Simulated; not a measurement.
# BNH3 (quartet): correlated methods under varied settings at distance B1–H4 along a hydrogen transfer = 1.621 Å

Aim: run BNH3 (quartet) at one geometry under a spread of methods and options, and see what each costs and gives.

The runs use an electronic-structure code, Gaussian basis; the settings change from run to run.

16 further runs of the same task are left out: 8 for a known fault of the program, 4 that didn't finish, 4 set aside as unsound or not needed.

## (1) What is computed

The geometry derives from fragments relaxed apart (PBE0/def2-TZVP) and kept rigid, so it is no stationary point. A hydrogen atom is moved between rigid fragments.

5 atoms, charge 0, spin multiplicity 4.

Atoms are counted from 1 here; the program's logs count them from 0.

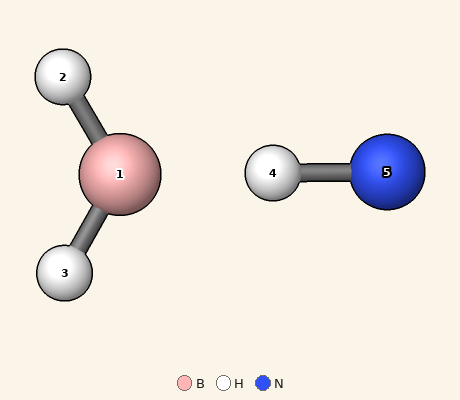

The structure; boron pink, hydrogen white, nitrogen blue; atoms are numbered from 1 in the order of the file.

## (2) CASCI(9,6)/STO-3G

in.yaml reads:

```yaml
crystal:
  periodic: [false, false, false]
  atoms:
    - {symbol: B, position_ang: [-1.440220, 0.000000, 0.000000]}
    - {symbol: H, position_ang: [-2.036953, 1.033571, 0.000000]}
    - {symbol: H, position_ang: [-2.036953, -1.033571, 0.000000]}
    - {symbol: H, position_ang: [0.180780, 0.000000, 0.000000]}
    - {symbol: N, position_ang: [1.391780, 0.000000, 0.000000]}
basis:
  gaussian: {orbitals: STO-3G, point_charges: [{charge: -0.50, position_ang: [4.603, 0.336, 0.024]}]}
magnetization: {spin_polarized: false, initial_magnetization: 3}
hamiltonian: {pseudopotentials: {relativity: none}}
correlation: {active_space: {window: {electrons: 9, orbitals: 6}, fixed_orbitals: true}}
output: {forces: true}
```

Command:

```
$ dft run in.yaml --threads 1 --pin off --events-out ev --progress --plain --max-ram 2393MiB
```

Log:

```text
Functional definition: HF
  name "HF"
  cite "Fock, Z. Phys. 61, 126 (1930) doi:10.1007/BF01340294"
  parent pbe
  exchange = exact_x
  correlation = 0
164 factors; integrals over basis functions are off by at most 3.5e-5 eV
mean field evaluation 1: about -2166.6832 eV, gradient 1.0e1 eV
mean field evaluation 2: about -2166.7161 eV, gradient 1.0e1 eV
mean field evaluation 4: about -2167.6268 eV, gradient 1.0e0 eV
mean field evaluation 8: about -2167.6438 eV, gradient 1.4e-2 eV
mean field -2167.64371435 eV, -79.6594372205 hartree, gradient 2.2e-6 eV, S^2 3.750000; 0 other end points of the search recorded, 0 dependent functions left out
reference -2167.64371435 eV, -79.6594372205 hartree; 9, 6 occupied and 4, 7 virtual orbitals, 164 factors
state -2167.64380505 eV, -79.6594405540 hartree
the calculation of the forces begins
Total energy: -2167.64380505 eV, -79.6594405540 hartree
Atom 0 at    -1.440220     0.000000     0.000000 Å, force     1.292829     0.003437     0.000216 eV/Å
Atom 1 at    -2.036953     1.033571     0.000000 Å, force     0.547540    -0.852656    -0.000048 eV/Å
Atom 2 at    -2.036953    -1.033571     0.000000 Å, force     0.547309     0.850234    -0.000039 eV/Å
Atom 3 at     0.180780     0.000000     0.000000 Å, force    -3.276175     0.007095     0.000418 eV/Å
Atom 4 at     1.391780     0.000000     0.000000 Å, force     0.841142    -0.016261    -0.001158 eV/Å
Dipole moment:    -0.053136     0.002529     0.000184 e Å
```

Wall time 0.09 s (1 thread of Arm Neoverse V1, shared host).

From the report: 20 determinants; active occupations 2.00, 2.00, 2.00, 1.00, 1.00, 1.00.

## (3) NEVPT2(7,5)/cc-pVDZ

in.yaml reads:

```yaml
crystal:
  periodic: [false, false, false]
  atoms:
    - {symbol: B, position_ang: [-1.440220, 0.000000, 0.000000]}
    - {symbol: H, position_ang: [-2.036953, 1.033571, 0.000000]}
    - {symbol: H, position_ang: [-2.036953, -1.033571, 0.000000]}
    - {symbol: H, position_ang: [0.180780, 0.000000, 0.000000]}
    - {symbol: N, position_ang: [1.391780, 0.000000, 0.000000]}
basis:
  gaussian: {orbitals: cc-pVDZ, point_charges: [{charge: -1.00, position_ang: [4.752, -0.864, -0.635]}]}
magnetization: {spin_polarized: false, initial_magnetization: 3}
correlation: {method: sc_nevpt2, electrons: outside_noble_gas, active_space: {window: {electrons: 7, orbitals: 5}, states: [{multiplicity: 4, weights: [0.5, 1, 1, 1]}], root: 2}}
output: {forces: true}
```

Same command.

Log:

```text
Functional definition: HF
  name "HF"
  cite "Fock, Z. Phys. 61, 126 (1930) doi:10.1007/BF01340294"
  parent pbe
  exchange = exact_x
  correlation = 0
772 factors; integrals over basis functions are off by at most 2.0e-7 eV
mean field evaluation 1: about -2194.2781 eV, gradient 1.2e1 eV
mean field evaluation 2: about -2194.2783 eV, gradient 1.2e1 eV
mean field evaluation 4: about -2195.3188 eV, gradient 2.7e0 eV
mean field evaluation 8: about -2195.4007 eV, gradient 3.2e-1 eV
mean field evaluation 16: about -2195.4092 eV, gradient 1.4e-6 eV
mean field -2195.40921582 eV, -80.6798005796 hartree, gradient 1.4e-6 eV, S^2 3.750000; 2 other end points of the search recorded, 0 dependent functions left out
reference -2195.40921582 eV, -80.6798005796 hartree; 9, 6 occupied and 34, 37 virtual orbitals, 772 factors
state -2195.14945961 eV, -80.6702547150 hartree
state -2190.62140212 eV, -80.5038516713 hartree
state -2190.60340539 eV, -80.5031903038 hartree
state -2188.89947028 eV, -80.4405718435 hartree
state -2195.14945961 eV, -80.6702547150 hartree; corrected -2200.63335184 eV, -80.8717840372 hartree
state -2190.62140212 eV, -80.5038516713 hartree; corrected -2195.78881256 eV, -80.6937505024 hartree
state -2190.60340539 eV, -80.5031903038 hartree; corrected -2195.76973485 eV, -80.6930494096 hartree
state -2188.89947028 eV, -80.4405718435 hartree; corrected -2195.34759352 eV, -80.6775360016 hartree
the calculation of the forces begins
WARN: the results are in doubt because close orbitals or states may skew the forces
Total energy: -2195.76973485 eV, -80.6930494096 hartree
Atom 0 at    -1.440220     0.000000     0.000000 Å, force    -2.071221     0.064333     0.048360 eV/Å
Atom 1 at    -2.036953     1.033571     0.000000 Å, force     0.305873     0.552538    -0.013491 eV/Å
Atom 2 at    -2.036953    -1.033571     0.000000 Å, force     0.345934    -0.560251    -0.014643 eV/Å
Atom 3 at     0.180780     0.000000     0.000000 Å, force     5.047045    -0.049152     0.003654 eV/Å
Atom 4 at     1.391780     0.000000     0.000000 Å, force    -3.734294     0.003643    -0.017092 eV/Å
Dipole moment:    -0.529131    -0.020118    -0.012554 e Å
In doubt: close orbitals or states may skew the forces
```

Wall time 1.4 s (1 thread of Arm Neoverse V1, shared host).

From the report: 10 determinants; active occupations (of the averaged states) 2.00, 1.29, 1.29, 1.29, 1.15. Mind the lines of doubt at the end of the log.

## (4) CCSD/def2-SVP

in.yaml reads:

```yaml
crystal:
  periodic: [false, false, false]
  atoms:
    - {symbol: B, position_ang: [-1.440220, 0.000000, 0.000000]}
    - {symbol: H, position_ang: [-2.036953, 1.033571, 0.000000]}
    - {symbol: H, position_ang: [-2.036953, -1.033571, 0.000000]}
    - {symbol: H, position_ang: [0.180780, 0.000000, 0.000000]}
    - {symbol: N, position_ang: [1.391780, 0.000000, 0.000000]}
basis:
  gaussian: {orbitals: def2-SVP, fitting: {mean_field: def2-universal-jkfit}}
magnetization: {spin_polarized: true, initial_magnetization: 3}
hamiltonian: {xc: {name: B3LYP}, pseudopotentials: {relativity: none}}
correlation: {method: ccsd, electrons: outside_noble_gas}
accuracy: high
```

Same command.

Log:

```text
Functional definition: B3LYP
  name "B3LYP"
  cite "Stephens, Devlin, Chabalowski & Frisch, J. Phys. Chem. 98, 11623 (1994) doi:10.1021/j100096a001"
  cite "Becke, Phys. Rev. A 38, 3098 (1988) doi:10.1103/PhysRevA.38.3098"
  cite "Lee, Yang & Parr, Phys. Rev. B 37, 785 (1988) doi:10.1103/PhysRevB.37.785"
  cite "Vosko, Wilk & Nusair, Can. J. Phys. 58, 1200 (1980) doi:10.1139/p80-159"
  parameter a0 = 0.2
  parameter ax = 0.72
  parameter ac = 0.81
  exchange = (1 - a0 - ax)*slater_x + ax*b88_x + a0*exact_x
  correlation = (1 - ac)*vwn_rpa_c + ac*lyp_c
206 factors; integrals over basis functions are off by at most 2.6e-1 eV
mean field evaluation 1: about -2205.9637 eV, gradient 9.9e0 eV
mean field evaluation 2: about -2205.9641 eV, gradient 9.9e0 eV
mean field evaluation 4: about -2206.5946 eV, gradient 1.8e0 eV
mean field evaluation 8: about -2206.6167 eV, gradient 2.1e-2 eV
mean field evaluation 16: about -2206.6167 eV, gradient 4.8e-7 eV
mean field -2206.61665545 eV, -81.0916663893 hartree, gradient 2.1e-8 eV, S^2 3.761437; 2 other end points of the search recorded, 0 dependent functions left out
2 core orbitals not correlated: weight in the atoms' cores, before any rotation towards them, 1.000 or more for the frozen orbitals, at most 0.000 for the correlated occupied ones
reference -2193.72719074 eV, -80.6179872981 hartree; 7, 4 occupied and 34, 37 virtual orbitals, 206 factors
second order -5.13799545 eV of doubles, -0.18878882 eV of singles
cycle   1  -5.97169826 eV  change   -6.4e-1 eV  update   5.4e-2
cycle   2  -6.16976940 eV  change   -2.0e-1 eV  update   1.8e-2
cycle   3  -6.21036942 eV  change   -4.1e-2 eV  update   7.8e-3
cycle   4  -6.21209021 eV  change   -1.7e-3 eV  update   2.8e-3
cycle   5  -6.21206386 eV  change    2.6e-5 eV  update   8.9e-4
cycle   6  -6.21209479 eV  change   -3.1e-5 eV  update   3.6e-4
cycle   7  -6.21209615 eV  change   -1.4e-6 eV  update   1.2e-4
cycle   8  -6.21211345 eV  change   -1.7e-5 eV  update   4.7e-5
cycle   9  -6.21211112 eV  change    2.3e-6 eV  update   1.7e-5
cycle  10  -6.21210668 eV  change    4.4e-6 eV  update   5.3e-6
cycle  11  -6.21210710 eV  change   -4.2e-7 eV  update   2.2e-6
cycle  12  -6.21210741 eV  change   -3.1e-7 eV  update   9.4e-7
cycle  13  -6.21210771 eV  change   -3.0e-7 eV  update   4.1e-7
cycle  14  -6.21210761 eV  change    9.9e-8 eV  update   1.8e-7
cycle  15  -6.21210753 eV  change    7.8e-8 eV  update   7.2e-8
cycle  16  -6.21210750 eV  change    3.3e-8 eV  update   3.3e-8
cycle  17  -6.21210749 eV  change    1.3e-8 eV  update   1.8e-8
cycle  18  -6.21210752 eV  change   -3.5e-8 eV  update   3.7e-8
cycle  19  -6.21210752 eV  change    5.1e-9 eV  update   1.2e-8
cycle  20  -6.21210752 eV  change   -2.5e-9 eV  update   4.0e-9
cycle  21  -6.21210752 eV  change  -8.2e-10 eV  update   1.7e-9
cycle  22  -6.21210752 eV  change  -3.2e-10 eV  update  6.8e-10
Total energy: -2199.93929826 eV, -80.8462780387 hartree
```

Wall time 2.7 s (1 thread of Arm Neoverse V1, shared host).

From the report: ⟨S²⟩ of the determinant 3.761 (pure quartet: 3.75); correlation -6.2121 eV; T1 0.012; largest double amplitude 0.05. The orbitals are Kohn-Sham ones, so correlation energy and T1 don't compare with those on Hartree-Fock orbitals.

## (5) The runs in one table

 † marks a result that the program doubts.

```tsv
level	correlated	functions	energy (eV)	time
CASCI(9,6)/STO-3G (beside a point charge)		13	-2167.6438	0.09 s
NEVPT2(7,5)/cc-pVDZ (excited root 2 of an average, beside a point charge) †	outside noble gas	43	-2195.7697	1.4 s
CCSD/def2-SVP (on B3LYP orbitals)	outside noble gas	43	-2199.9393	2.7 s
```

## (6) What came out

```
quantity                                              value
    runs                                                  3
quickest  CASCI(9,6)/STO-3G (beside a point charge), 0.09 s
 slowest           CCSD/def2-SVP (on B3LYP orbitals), 2.7 s
```

In words: Total energies in different bases, with other cores or another treatment of relativity can't be set against each other. CCSD/def2-SVP (on B3LYP orbitals) took 30 times as long as CASCI(9,6)/STO-3G (beside a point charge); the jobs differ in more than the method.
